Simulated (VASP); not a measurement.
# Electronic density of states of PbS

Galena (PbS) (space group Fm3̄m, No. 225), a = 5.931 Å. A PBE calculation by VASP (6 × 6 × 6 k-points). Zero is the top of the valence band.

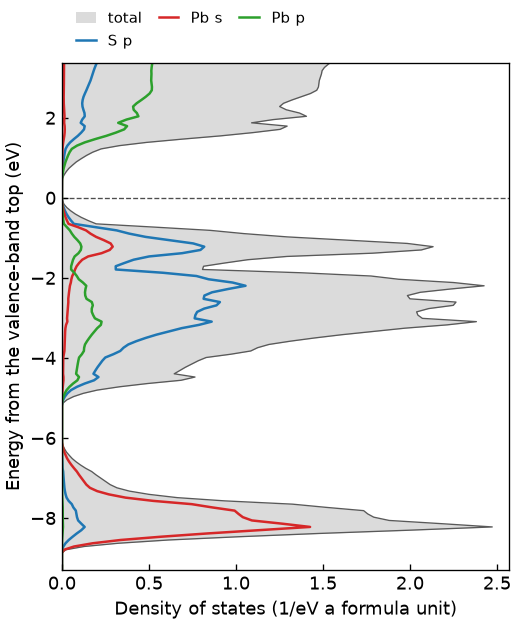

Between 0 and 0.36 eV the mesh has no states: that is the gap. From about −5.0 eV up to zero the filled states follow one another without a break and hold 6 electrons a formula unit; taken together they are mainly S p (about 35 %). Below them, between −8.8 and −6.3 eV, lie states for 2 electrons: mostly Pb s (about 55 %). The run's other 12 electrons a formula unit lie deeper. Gaps from PBE tend to be too small. Shares are parts of the total, and like the curves by orbital they count only what lies inside spheres round the atoms. The run leaves out spin–orbit coupling, which for Pb splits and shifts bands noticeably.

Run time: 8.2 s on 2 MPI ranks of Intel Xeon Platinum 8488C (Sapphire Rapids), shared host (VASP, SCF and DOS, PBE, PbS, 2 atoms, k-mesh 6×6×6, cutoff 400 eV).
